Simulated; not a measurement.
```
CELL_PARAMETERS angstrom
8.04862 0.00000 0.00000
0.00000 8.04862 0.00000
0.00000 0.00000 8.04862
ATOMIC_POSITIONS crystal
Ba 0.25000 0.25000 0.25000
Ba 0.75000 0.75000 0.25000
Ba 0.75000 0.25000 0.75000
Ba 0.25000 0.75000 0.75000
Ba 0.75000 0.25000 0.25000
Ba 0.25000 0.75000 0.25000
Ba 0.25000 0.25000 0.75000
Ba 0.75000 0.75000 0.75000
Ni 0.00000 0.00000 0.00000
Ni 0.50000 0.50000 0.00000
Ni 0.50000 0.00000 0.50000
Ni 0.00000 0.50000 0.50000
Mo 0.50000 0.00000 0.00000
Mo 0.00000 0.50000 0.00000
Mo 0.00000 0.00000 0.50000
Mo 0.50000 0.50000 0.50000
O 0.26050 0.00000 0.00000
O 0.76050 0.50000 0.00000
O 0.76050 0.00000 0.50000
O 0.26050 0.50000 0.50000
O 0.00000 0.26050 0.00000
O 0.50000 0.76050 0.00000
O 0.50000 0.26050 0.50000
O 0.00000 0.76050 0.50000
O 0.73950 0.00000 0.00000
O 0.23950 0.50000 0.00000
O 0.23950 0.00000 0.50000
O 0.73950 0.50000 0.50000
O 0.50000 0.23950 0.00000
O 0.00000 0.73950 0.00000
O 0.00000 0.23950 0.50000
O 0.50000 0.73950 0.50000
O 0.00000 0.00000 0.26050
O 0.50000 0.50000 0.26050
O 0.50000 0.00000 0.76050
O 0.00000 0.50000 0.76050
O 0.50000 0.00000 0.23950
O 0.00000 0.50000 0.23950
O 0.00000 0.00000 0.73950
O 0.50000 0.50000 0.73950
```

Space group Fm-3m; the calculation finds a residual pressure of about 5 GPa at this fixed cell; spin-polarised. Net moment 2.0 μB in the 10-atom cell of the calculation; other magnetic orders weren't tried. Effective Hubbard U: 6.2 eV on Ni d and 4.4 eV on Mo d.

Method: DFT PBE+U, scalar-relativistic, plane waves, PAW.

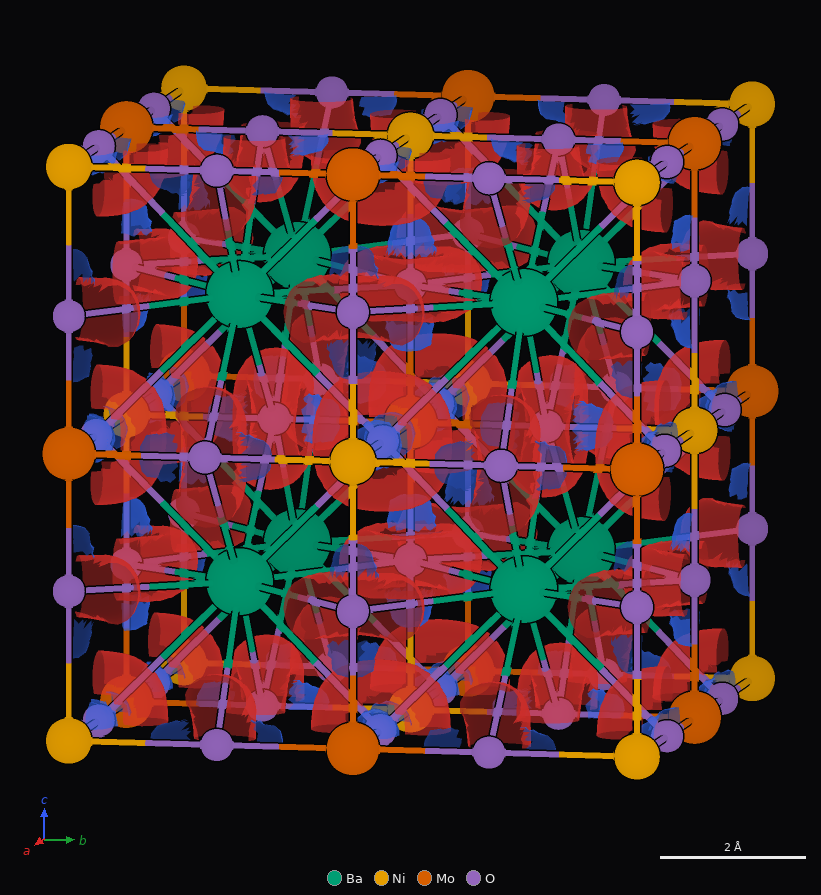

Ba2NiMoO6. Density of the crystal less the densities of its Ba sublattice and of the rest (Ni, Mo and O), each computed alone with the atoms in place (the rest with spin, the Ba sublattice without): red surfaces at +0.03 and blue ones at −0.03 e/Å³, in the conventional cell seen slightly off an axis (the regions close to the nuclei are left out). Cores are masked to 1.0 Å (Ba), 0.8 Å (Ni), 1.0 Å (Mo) and 0.6 Å (O).

In a PAW calculation such maps are meaningful between the atoms, not at the nuclei.

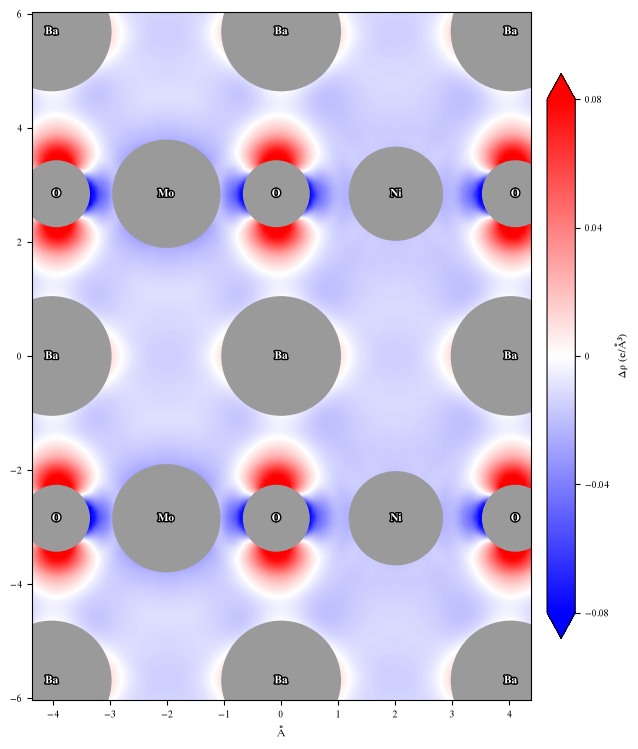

The same field as a map on the (101) plane of the conventional cell, with grey discs over the atomic cores.

**What does the difference density show?**

Over the whole cell, outside the masked cores, the largest gain lies at the edge of the masked core of O, and the largest loss lies at the edge of the masked core of O. About 0.6 e is rearranged for each Ba atom. By Bader's partition Ba carries +1.56 e, so it gives electrons to the rest.

**What is E(crystal) − E(Ba sublattice) − E(rest) for each Ba atom?**

E(crystal) − E(Ba sublattice) − E(rest) is −9.3 eV for each Ba atom (negative: bound). The references are the frozen sublattices, not the elements, so this isn't a formation energy. A moment in a sublattice run without spin would make it less negative.

Time and hardware: 3 timed runs behind this (inputs of 2 to 10 atoms) took 3.6 s to 2.1 min of wall time each, on 2 threads of Arm Neoverse V1. Launch command: `dft run input.yaml --threads 2 --pin off --max-ram 4096MiB --backend cpu --events-out ev --progress --plain --runs-dir out`. The hosts were shared, and the program was a development build.
